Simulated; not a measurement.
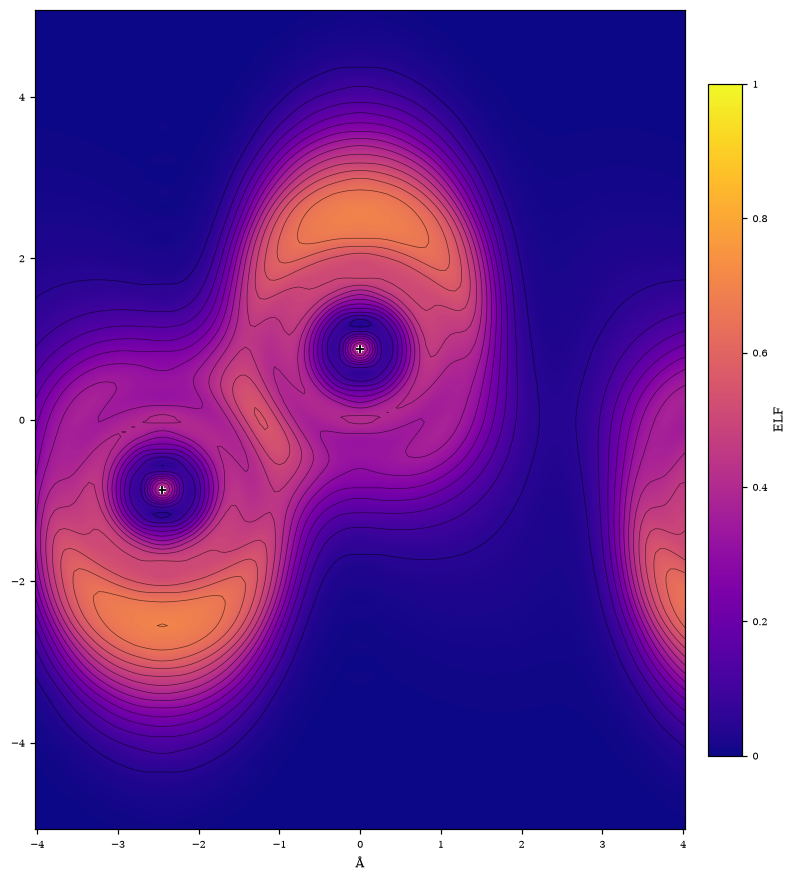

The ELF on a plane through atoms (crosses mark nuclei in the plane).

These are results of DFT PBE+D3(BJ), scalar-relativistic, plane waves, PAW, not measurements.

Candidates:
A. Bi (slab), a = 4.24 Å, b = 4.24 Å, c = 19.75 Å, α = 90.00°, β = 90.00°, γ = 120.00°. 
B. ZnSe (slab), a = 4.01 Å, b = 4.01 Å, c = 28.00 Å, α = 90.00°, β = 90.00°, γ = 120.00°. 
C. Li$_{2}$Mg$_{6}$CO (slab), a = 4.87 Å, b = 4.87 Å, c = 23.65 Å, α = 90.00°, β = 90.00°, γ = 90.00°. Not relaxed (largest force 1.5 eV/Å).

Q: Which system is this?

A: Candidate A: Bi on the (110) plane of the calculation cell, a cut from vacuum to vacuum, which holds Bi. Bi–Bi (3.01 Å): the ELF reaches about 0.55 near the midpoint.

Run times: 3 timed runs behind this (PBE+D3(BJ) single point; inputs of 2 to 10 atoms) needed 7.4 to 55 s of wall time each, on one thread of Arm Neoverse V1 or Arm Neoverse V2. The hosts were shared, so the times are rough. The program was a development build.
